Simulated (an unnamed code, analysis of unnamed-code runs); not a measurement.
# V_P-V_S in monolayer ZnPS3: energy, spin and levels, part 2 of 3

Question: what does V_P-V_S cost in monolayer ZnPS3, which spin state does it take, and where do its states lie against the vacuum level? Model: a cell of 40 host atoms with 1 P and 1 S taken out, with vacuum above and below.

unnamed code; plane-wave PAW DFT, PBE; supercells relaxed in a periodic cell with vacuum, the primitive cell and the final single points with the Coulomb interaction cut along the normal.

So far. Step 4 (Band edges against the vacuum level): The band edges were searched for over the zone, on the density of this mesh. The valence top lies 6.09 eV and the conduction bottom 4.01 eV below the vacuum level: a gap of 2.08 eV.

## (5) Relaxing the neutral defect

Level of this step: plane-wave PAW DFT, PBE, fully periodic cell with vacuum; relaxation of a defect in a monolayer at fixed charge, a uniform background where charged (unnamed code).

Atoms start from random displacements, so no symmetry is imposed. The relaxation runs in a plain periodic cell, 17 Å high against 33 Å with the cut-off, with 14 Å between the perfect sheet and its image; that is cheaper, but a defect with a dipole feels the field of its images there. The electron count is odd, and the moment is held at 1 μB.

Contents of q0_M1.relax/input.yaml:

```yaml
crystal:
  lattice:
    - [12.02398906, 0.00038646, 0.0]
    - [-6.01101367, 10.41364623, 0.0]
    - [0.0, 0.0, 17.0]
  atoms:
    - { symbol: Zn, position: [-0.00010217, 0.00010217, 0.5] }
    - { symbol: Zn, position: [0.33314317, 0.16685683, 0.5] }
    - { symbol: P, position: [0.16654013, 0.33349913, 0.43497429] }
    - { symbol: P, position: [0.16650087, 0.33345987, 0.56502571] }
    - { symbol: S, position: [0.00165996, 0.33350429, 0.40494535] }
    - { symbol: S, position: [0.33140131, 0.49836031, 0.40496048] }
    - { symbol: S, position: [0.16654529, 0.16861896, 0.40494535] }
    - { symbol: S, position: [0.16649571, 0.49834004, 0.59505465] }
    - { symbol: S, position: [0.00163969, 0.16859869, 0.59503952] }
    - { symbol: S, position: [0.33138104, 0.33345471, 0.59505465] }
    - { symbol: Zn, position: [-0.00010217, 0.50010217, 0.5] }
    - { symbol: Zn, position: [0.33314317, 0.66685683, 0.5] }
    - { symbol: P, position: [0.16654013, 0.83349913, 0.43497429] }
    - { symbol: P, position: [0.16650087, 0.83345987, 0.56502571] }
    - { symbol: S, position: [0.00165996, 0.83350429, 0.40494535] }
    - { symbol: S, position: [0.33140131, 0.99836031, 0.40496048] }
    - { symbol: S, position: [0.16654529, 0.66861896, 0.40494535] }
    - { symbol: S, position: [0.16649571, 0.99834004, 0.59505465] }
    - { symbol: S, position: [0.00163969, 0.66859869, 0.59503952] }
    - { symbol: S, position: [0.33138104, 0.83345471, 0.59505465] }
    - { symbol: Zn, position: [0.49989783, 0.00010217, 0.5] }
    - { symbol: Zn, position: [0.83314317, 0.16685683, 0.5] }
    - { symbol: P, position: [0.66654013, 0.33349913, 0.43497429] }
    - { symbol: S, position: [0.50165996, 0.33350429, 0.40494535] }
    - { symbol: S, position: [0.83140131, 0.49836031, 0.40496048] }
    - { symbol: S, position: [0.66654529, 0.16861896, 0.40494535] }
    - { symbol: S, position: [0.66649571, 0.49834004, 0.59505465] }
    - { symbol: S, position: [0.50163969, 0.16859869, 0.59503952] }
    - { symbol: Zn, position: [0.49989783, 0.50010217, 0.5] }
    - { symbol: Zn, position: [0.83314317, 0.66685683, 0.5] }
    - { symbol: P, position: [0.66654013, 0.83349913, 0.43497429] }
    - { symbol: P, position: [0.66650087, 0.83345987, 0.56502571] }
    - { symbol: S, position: [0.50165996, 0.83350429, 0.40494535] }
    - { symbol: S, position: [0.83140131, 0.99836031, 0.40496048] }
    - { symbol: S, position: [0.66654529, 0.66861896, 0.40494535] }
    - { symbol: S, position: [0.66649571, 0.99834004, 0.59505465] }
    - { symbol: S, position: [0.50163969, 0.66859869, 0.59503952] }
    - { symbol: S, position: [0.83138104, 0.83345471, 0.59505465] }
basis:
  ecutwfc: 420
  xc_grid: 2
hamiltonian:
  xc: pbe
kpoints:
  mp_grid: { grid: [1, 1, 1] }
magnetization:
  spin_polarized: true
  initial_magnetization: 1
  spin_locking: { lock_magnetization: hard }
scf:
  occupations: { method: fixed }
  max_iter: 80
output:
  forces: true
relax:
  f_tol: 0.02
  max_steps: 80
  random_displacement: { amplitude: 0.03, seed: 7435 }
```

On the command line:

```bash
$ dft run input.yaml --threads 4 --pin off --max-ram 9420MiB --backend cpu --events-out ev --progress --plain --runs-dir out
```

Numbers of over 12 decimals in the logs are rounded to 6 here.

Log:

```text
[...]
Crystal: 38 atoms, lattice volume = 2128.670 Å³
Basis set: ecut = 420 eV, 41607 PW (Γ), exchange–correlation on 162×162×240 points (8 copies of the dense FFT grid, shifted against one another)
Bands: 173, of which v1, the nominal top of the filled ones, is band 135 counted from 1 (134 counted from 0)
Symmetry: 1 space group operations
k-points: 1
[...]
Starting moments: Σ|m| = 1 μB on 38 of 38 sites
[...]
SCF iter   1: F=—  HF=-52606.710050 eV  |F-HF|=—  |Δ(HF+E_count)|=         —  Δρ=1.43e-2 (↑1.43e-2 ↓1.36e-2)  dr2=2.63e1  dr2_m=8.75e-2  M=1.000 μB ∫|m|=1.026 μB  β_m=0.30  ethr=3.10e-3  ⟨swp⟩=6.0  Hψ=1312  notcnv=0  defer=72
[...]
spin=Collinear: Resta preconditioning applied to the charge; magnetization (m = ρ↑ − ρ↓) channel mixes plain (no charge-response kernel on spin).
SCF iter   2: F=—  HF=-52601.461254 eV  |F-HF|=—  |Δ(HF+E_count)|=    5.25e0  Δρ=9.42e-3 (↑8.87e-3 ↓9.42e-3)  dr2=6.43e0  dr2_m=7.71e-2  M=1.000 μB ∫|m|=1.053 μB  β_m=0.41  ethr=3.10e-3  ⟨swp⟩=3.0  Hψ=597  notcnv=0  defer=73
[...]
SCF iter  16: F=-52600.017907 eV  HF=-52600.017907 eV  |F-HF|=3.24e-8  |Δ(HF+E_count)|=   4.79e-7  Δρ=2.64e-6 (↑1.78e-6 ↓2.64e-6)  dr2=2.07e-7  dr2_m=7.24e-8  M=1.000 μB ∫|m|=1.933 μB  ethr=6.65e-10  ⟨swp⟩=3.0  Hψ=844  notcnv=0
SCF 1 converged in 16 iterations: F = -52600.017907 eV  dr2 = 2.07e-7
[...]
relax step   1: F+E_penalty+E_count = -52600.01790684 eV  Δ(F+E_penalty+E_count) = +0.000e0 eV  max|allowed force component| = 1.327e0 eV/Å  Δτ_max = 0.0000 Å  (16 SCF iters, dr2 threshold 1.00e-5 eV, accepted)
[...]
relax step   2: F+E_penalty+E_count = -52601.18433373 eV  Δ(F+E_penalty+E_count) = -1.166e0 eV  max|allowed force component| = 8.143e-1 eV/Å  Δτ_max = 0.1945 Å  (10 SCF iters, dr2 threshold 1.00e-4 eV, accepted)
relax step   3: F+E_penalty+E_count = -52601.79995073 eV  Δ(F+E_penalty+E_count) = -6.156e-1 eV  max|allowed force component| = 1.178e0 eV/Å  Δτ_max = 0.1956 Å  (11 SCF iters, dr2 threshold 4.14e-5 eV, accepted)
relax step   4: F+E_penalty+E_count = -52602.29156064 eV  Δ(F+E_penalty+E_count) = -4.916e-1 eV  max|allowed force component| = 1.206e0 eV/Å  Δτ_max = 0.1976 Å  (9 SCF iters, dr2 threshold 1.00e-4 eV, accepted)
relax step   5: F+E_penalty+E_count = -52602.58111811 eV  Δ(F+E_penalty+E_count) = -2.896e-1 eV  max|allowed force component| = 6.484e-1 eV/Å  Δτ_max = 0.1933 Å  (9 SCF iters, dr2 threshold 1.00e-4 eV, accepted)
relax step   6: F+E_penalty+E_count = -52602.78630365 eV  Δ(F+E_penalty+E_count) = -2.052e-1 eV  max|allowed force component| = 3.395e-1 eV/Å  Δτ_max = 0.2000 Å  (8 SCF iters, dr2 threshold 1.00e-4 eV, accepted)
relax step   7: F+E_penalty+E_count = -52602.77913067 eV  Δ(F+E_penalty+E_count) = +7.173e-3 eV  max|allowed force component| = 5.201e-1 eV/Å  Δτ_max = 0.1535 Å  (9 SCF iters, dr2 threshold 3.16e-5 eV, rejected (line search))
relax step   8: F+E_penalty+E_count = -52602.84379971 eV  Δ(F+E_penalty+E_count) = -5.750e-2 eV  max|allowed force component| = 1.418e-1 eV/Å  Δτ_max = 0.0747 Å  (11 SCF iters, accepted)
relax step   9: F+E_penalty+E_count = -52602.85112992 eV  Δ(F+E_penalty+E_count) = -7.330e-3 eV  max|allowed force component| = 1.527e-1 eV/Å  Δτ_max = 0.1000 Å  (10 SCF iters, dr2 threshold 3.51e-6 eV, accepted)
relax step  10: F+E_penalty+E_count = -52602.86748910 eV  Δ(F+E_penalty+E_count) = -1.636e-2 eV  max|allowed force component| = 5.082e-2 eV/Å  Δτ_max = 0.0320 Å  (8 SCF iters, dr2 threshold 4.07e-6 eV, accepted)
relax step  11: F+E_penalty+E_count = -52602.88077126 eV  Δ(F+E_penalty+E_count) = -1.328e-2 eV  max|allowed force component| = 8.133e-2 eV/Å  Δτ_max = 0.0952 Å  (11 SCF iters, accepted)
relax step  12: F+E_penalty+E_count = -52602.88853533 eV  Δ(F+E_penalty+E_count) = -7.764e-3 eV  max|allowed force component| = 1.427e-1 eV/Å  Δτ_max = 0.1419 Å  (10 SCF iters, dr2 threshold 7.33e-7 eV, accepted)
relax step  13: F+E_penalty+E_count = -52602.89612848 eV  Δ(F+E_penalty+E_count) = -7.593e-3 eV  max|allowed force component| = 8.727e-2 eV/Å  Δτ_max = 0.0164 Å  (7 SCF iters, dr2 threshold 2.04e-5 eV, accepted)
relax step  14: F+E_penalty+E_count = -52602.90311011 eV  Δ(F+E_penalty+E_count) = -6.982e-3 eV  max|allowed force component| = 1.782e-1 eV/Å  Δτ_max = 0.1603 Å  (10 SCF iters, dr2 threshold 2.85e-6 eV, accepted)
relax step  15: F+E_penalty+E_count = -52602.91516737 eV  Δ(F+E_penalty+E_count) = -1.206e-2 eV  max|allowed force component| = 1.022e-1 eV/Å  Δτ_max = 0.0854 Å  (8 SCF iters, dr2 threshold 1.19e-5 eV, accepted)
relax step  16: F+E_penalty+E_count = -52602.92224240 eV  Δ(F+E_penalty+E_count) = -7.075e-3 eV  max|allowed force component| = 8.720e-2 eV/Å  Δτ_max = 0.0530 Å  (8 SCF iters, dr2 threshold 3.44e-6 eV, accepted)
relax step  17: F+E_penalty+E_count = -52602.92808656 eV  Δ(F+E_penalty+E_count) = -5.844e-3 eV  max|allowed force component| = 7.471e-2 eV/Å  Δτ_max = 0.0372 Å  (9 SCF iters, dr2 threshold 2.50e-6 eV, accepted)
relax step  18: F+E_penalty+E_count = -52602.93063983 eV  Δ(F+E_penalty+E_count) = -2.553e-3 eV  max|allowed force component| = 6.792e-2 eV/Å  Δτ_max = 0.0850 Å  (8 SCF iters, dr2 threshold 4.06e-6 eV, accepted)
relax step  19: F+E_penalty+E_count = -52602.93217488 eV  Δ(F+E_penalty+E_count) = -1.535e-3 eV  max|allowed force component| = 5.354e-2 eV/Å  Δτ_max = 0.0473 Å  (7 SCF iters, dr2 threshold 3.39e-6 eV, accepted)
relax step  20: F+E_penalty+E_count = -52602.93365938 eV  Δ(F+E_penalty+E_count) = -1.484e-3 eV  max|allowed force component| = 3.344e-2 eV/Å  Δτ_max = 0.0248 Å  (8 SCF iters, dr2 threshold 1.78e-6 eV, accepted)
relax step  21: F+E_penalty+E_count = -52602.93439257 eV  Δ(F+E_penalty+E_count) = -7.332e-4 eV  max|allowed force component| = 2.900e-2 eV/Å  Δτ_max = 0.0301 Å  (9 SCF iters, dr2 threshold 4.36e-7 eV, accepted)
[...]
relax step  22: F+E_penalty+E_count = -52602.93479659 eV  Δ(F+E_penalty+E_count) = -4.040e-4 eV  max|allowed force component| = 1.440e-2 eV/Å  Δτ_max = 0.0076 Å  (8 SCF iters, accepted)
SCF converged after 8 iterations
Stability checked in part: among states of this total moment the steps that led to this state did not find it unstable. No probe was made; neither looks for a lower state of another moment (fixed_total_moment; see scf.lower_state_search)
Magnetization: 1.0000 μB (135.0000 up, 134.0000 down)
Absolute magnetization: 1.1433 μB (∫|ρ↑−ρ↓|, with the PAW one-centre terms)
[...]
Per-site moments (μB) at R_I (Å): [(-0.000124331, 1.053598), (0.000305829, 0.988178), (3.4973959283889505e-5, 0.838750), [... 35 left out ...]
Free energy (F): -52602.934797 eV
[...]
Internal energy: -52602.934797 eV  (E = F + TS)
E sigma→0 (E₀):  -52602.934797 eV
Fermi energy:    -1.845578 (↑ -1.845578, ↓ -2.169662) eV
[...]
--- Forces (eV/Å), atoms counted from 1 ---
  atom   1  Zn    -0.00412872    -0.00143077     0.00345659
  atom   2  Zn    -0.00917496    -0.00069104     0.00357060
  atom   3  P      0.00463922     0.00039350     0.00401717
  atom   4  P     -0.00717382     0.00193222    -0.00165808
  atom   5  S     -0.00379536     0.00330881    -0.00199801
  atom   6  S      0.00041888    -0.00273596    -0.00242384
  atom   7  S     -0.00020864     0.00969034     0.00024010
  atom   8  S     -0.00263047     0.00337738    -0.00430600
  atom   9  S     -0.00200916     0.00313404    -0.00335877
  atom  10  S     -0.00072611     0.00288916     0.00287710
  atom  11  Zn    -0.00120189     0.00325740    -0.00309527
  atom  12  Zn    -0.00439422     0.00143433     0.00276025
  atom  13  P     -0.00417006     0.00713094    -0.00254378
  atom  14  P     -0.01046653     0.00229557     0.00265024
  atom  15  S      0.00455867    -0.00117962    -0.00069281
  atom  16  S      0.00322630    -0.00754771    -0.00366460
  atom  17  S      0.00938638    -0.01033476     0.00006959
  atom  18  S      0.00445268    -0.00767972     0.00305846
  atom  19  S      0.00600993     0.00041703     0.00097574
  atom  20  S      0.01007139    -0.00504515    -0.00143512
  atom  21  Zn    -0.00256555     0.00582385     0.00374412
  atom  22  Zn    -0.00209460    -0.00372606     0.00160244
  atom  23  P      0.00029792     0.00093564     0.01439785
  atom  24  S      0.00128873     0.00073219    -0.00237207
[...]
atom  31  P     -0.00447841    -0.00898945    -0.00369619
  atom  32  P     -0.01303158    -0.00548810     0.00180014
  atom  33  S     -0.00184863    -0.00261199    -0.00469061
  atom  34  S      0.00217995     0.00675443    -0.00171230
  atom  35  S     -0.00015072     0.00367408    -0.00420853
  atom  36  S      0.00388702    -0.00370410     0.00344160
  atom  37  S      0.00110869     0.00727102     0.00405865
  atom  38  S      0.01083356    -0.00198419     0.00038587
  max |Σ_I F_I| component: 3.75e-6 eV/Å
--- Relaxed structure (22 steps of the walk, 21 accepted, 0 SCFs on fresh bases) ---
  F+E_penalty+E_count = -52602.93479659 eV   max|allowed force component| = 1.440e-2 eV/Å
  atoms:
    - { symbol: Zn, position: [-0.002035, -0.002747, 0.502648] }
    - { symbol: Zn, position: [0.333964, 0.155313, 0.488351] }
    - { symbol: P, position: [0.169741, 0.333434, 0.425330] }
    - { symbol: P, position: [0.148473, 0.333325, 0.555751] }
    - { symbol: S, position: [0.010202, 0.333503, 0.377062] }
    - { symbol: S, position: [0.333118, 0.500400, 0.399829] }
    - { symbol: S, position: [0.166128, 0.166485, 0.399643] }
    - { symbol: S, position: [0.133163, 0.495880, 0.576218] }
    - { symbol: S, position: [-0.029397, 0.170786, 0.576110] }
    - { symbol: S, position: [0.298052, 0.333313, 0.604448] }
    - { symbol: Zn, position: [0.013852, 0.494085, 0.463765] }
    - { symbol: Zn, position: [0.334130, 0.669661, 0.502702] }
    - { symbol: P, position: [0.163408, 0.835936, 0.434878] }
    - { symbol: P, position: [0.174004, 0.845474, 0.566472] }
    - { symbol: S, position: [-0.012665, 0.819880, 0.414776] }
    - { symbol: S, position: [0.318646, 0.994802, 0.393353] }
    - { symbol: S, position: [0.174966, 0.678793, 0.398511] }
    - { symbol: S, position: [0.183293, 1.019986, 0.588787] }
    - { symbol: S, position: [0.019811, 0.692462, 0.614150] }
    - { symbol: S, position: [0.340177, 0.845395, 0.594982] }
    - { symbol: Zn, position: [0.528591, 0.008106, 0.519768] }
    - { symbol: Zn, position: [0.853275, 0.172849, 0.463570] }
    - { symbol: P, position: [0.646204, 0.333432, 0.499431] }
    - { symbol: S, position: [0.507424, 0.333542, 0.422193] }
    - { symbol: S, position: [0.820836, 0.481821, 0.435346] }
    - { symbol: S, position: [0.672480, 0.185087, 0.435268] }
    - { symbol: S, position: [0.671426, 0.475040, 0.585559] }
    - { symbol: S, position: [0.529783, 0.191799, 0.585472] }
    - { symbol: Zn, position: [0.512315, 0.511711, 0.488643] }
    - { symbol: Zn, position: [0.853861, 0.658792, 0.519898] }
    - { symbol: P, position: [0.661142, 0.831093, 0.434947] }
    - { symbol: P, position: [0.662206, 0.821716, 0.566542] }
    - { symbol: S, position: [0.501102, 0.847095, 0.414803] }
    - { symbol: S, position: [0.829808, 0.988139, 0.398459] }
    - { symbol: S, position: [0.657501, 0.672145, 0.393548] }
    - { symbol: S, position: [0.661006, 0.974808, 0.614089] }
    - { symbol: S, position: [0.496962, 0.647232, 0.588903] }
    - { symbol: S, position: [0.828416, 0.821765, 0.595065] }
```

Wall time 7.6 min (4 threads of Arm Neoverse V1, shared host); peak memory 2.4 GiB; 30 min of CPU time.

In the next tables energies count from the displaced start, and moves from the positions in the input.

Step by step:

```csv
step,energy less that of the first step (eV),largest force component (eV/Å)
1,0.0000,1.3265
2,-1.1664,0.8143
3,-1.7820,1.1780
4,-2.2737,1.2057
5,-2.5632,0.6484
6,-2.7684,0.3395
7,-2.7612,0.5201
8,-2.8259,0.1418
9,-2.8332,0.1527
10,-2.8496,0.0508
11,-2.8629,0.0813
12,-2.8706,0.1427
13,-2.8782,0.0873
14,-2.8852,0.1782
15,-2.8973,0.1022
16,-2.9043,0.0872
17,-2.9102,0.0747
18,-2.9127,0.0679
19,-2.9143,0.0535
20,-2.9158,0.0334
21,-2.9165,0.0290
22,-2.9169,0.0144
```

Relaxation step 7 was tried and not accepted.

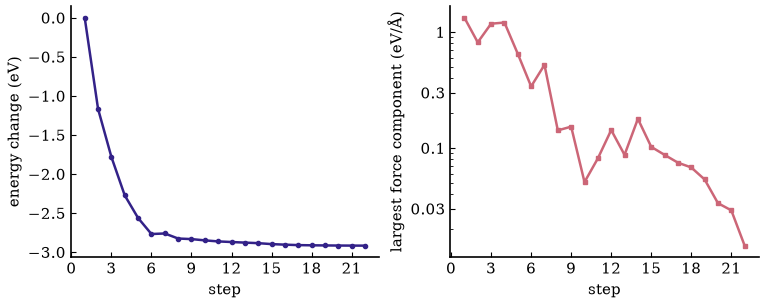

Energy and largest force along the relaxation.

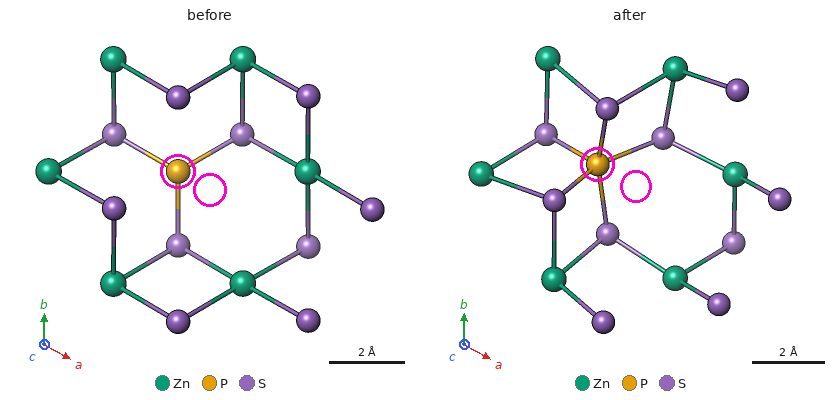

Before and after: the atoms that start within 5 Å of the centre. P23, which moves most, is ringed if it is among them. A ring with no atom in it marks the empty centre.

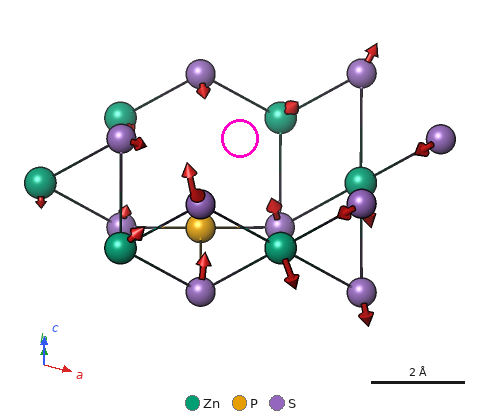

Displacements in the relaxation from the typed sites near the centre, exaggerated; the longest in the cell stands for 1.12 Å. A ring marks the centre wherever it is empty.

The atoms that moved most (Å, from the sites as typed, ahead of the random displacement):

```csv
atom,dx,dy,dz,length
P23,-0.245,-0.001,1.096,1.123
Zn22,0.205,0.062,-0.619,0.655
Zn11,0.203,-0.063,-0.616,0.651
S25,-0.028,-0.172,0.517,0.546
S26,-0.028,0.171,0.516,0.544
S9,-0.387,0.023,-0.322,0.504
S8,-0.387,-0.026,-0.320,0.503
S5,0.102,0.000,-0.474,0.485
```

The relaxed structure:

```xyz
38
Lattice="12.0240 0.0004 0.0000 -6.0110 10.4136 0.0000 0.0000 0.0000 17.0000" Properties=species:S:1:pos:R:3
Zn   -0.0080   -0.0286    8.5450
Zn    3.0820    1.6175    8.3020
P     0.0367    3.4723    7.2306
P    -0.2184    3.4712    9.4478
S    -1.8820    3.4730    6.4100
S     0.9975    5.2111    6.7971
S     0.9968    1.7338    6.7939
S    -1.3796    5.1640    9.7957
S    -1.3801    1.7785    9.7939
S     1.5802    3.4711   10.2756
Zn   -2.8034    5.1452    7.8840
Zn   -0.0078    6.9737    8.5459
P    -3.0600    8.7052    7.3929
P    -2.9899    8.8045    9.6300
S    -5.0806    8.5379    7.0512
S    -2.1484   10.3596    6.6870
S    -1.9764    7.0688    6.7747
S    -3.9272   10.6218   10.0094
S    -3.9242    7.2111   10.4406
S    -0.9914    8.8038   10.1147
Zn    6.3070    0.0846    8.8361
Zn    9.2208    1.8003    7.8807
P     5.7657    3.4725    8.4903
S     4.0963    3.4736    7.1773
S     6.9735    5.0178    7.4009
S     6.9733    1.9277    7.3996
S     5.2177    4.9472    9.9545
S     5.2172    1.9975    9.9530
Zn    3.0842    5.3290    8.3069
Zn    6.3068    6.8608    8.8383
P     2.9539    8.6550    7.3941
P     3.0230    8.5573    9.6312
S     0.9333    8.8215    7.0516
S     4.0379   10.2905    6.7738
S     3.8655    6.9997    6.6903
S     2.0883   10.1516   10.4395
S     2.0849    6.7402   10.0113
S     5.0212    8.5579   10.1161
```

The atoms nearest to the centre after the run:

```csv
atom,distance (Å)
P23,1.844
S27,2.313
S28,2.315
S25,2.905
S26,2.907
Zn11,3.412
Zn22,3.415
Zn30,3.605
Zn21,3.608
```

Among the atoms that came to bonding distance: S27–P23 2.15 Å (from 3.37); S28–P23 2.15 Å (from 3.37).

With the common shift of the atoms taken out, the largest displacement is 1.12 Å, and the sheet with its defect is 0.80 Å thicker than the perfect one.

[end of part 2 of 3]

[Logs are printed without paths, hosts, clocks, repeated set-up lines and the standing remarks that a program may print on its own settings, such as how far it seeks lower states.]

[Hosts, paths, dates, database ids (printed as entryN), source tags and the programs' standing remarks are cut or masked in the printed files.]

[Maps of the electrostatic potential energy from the unnamed code leave out the sawtooth potential of an applied field or a dipole correction, so their vacuum need not be flat.]
